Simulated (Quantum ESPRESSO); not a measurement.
# How the 2p states of Li change at the (210) surface

A free-standing slab of Li with (210) faces, 12 atomic layers thick. Computed with PBEsol in Quantum ESPRESSO (a plane-wave cutoff of 544 eV and 10 × 6 × 1 k-points). Curves are smoothed (Gaussian, σ = 0.15 eV).

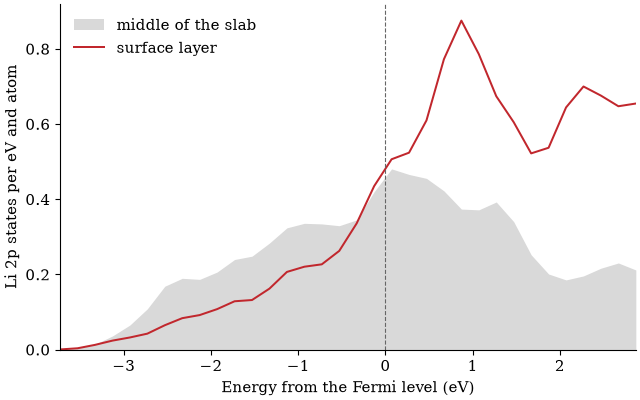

In the range drawn the filled Li 2p states of a surface atom lie at −0.99 eV on average, those of an atom in the middle of the slab at −1.21 eV. At the Fermi level the two are alike to within a tenth.

So thin a slab has no true bulk in its middle.

Measured cost of this study's runs, whether or not they are used above (PBEsol, Li, 12 atoms, k-mesh 10×6×1, cutoff 544.2 eV), all on 8 MPI ranks of Arm Neoverse V2, shared host:

| program | run | wall time |
| --- | --- | --- |
| Quantum ESPRESSO's pw.x | SCF | 50 s |
| Quantum ESPRESSO's projwfc.x | projections | 1.4 s |

Each time is that of one step. Some steps read the files of earlier runs, which need not all be listed here.

[This study's Quantum ESPRESSO runs used version 7.5.]
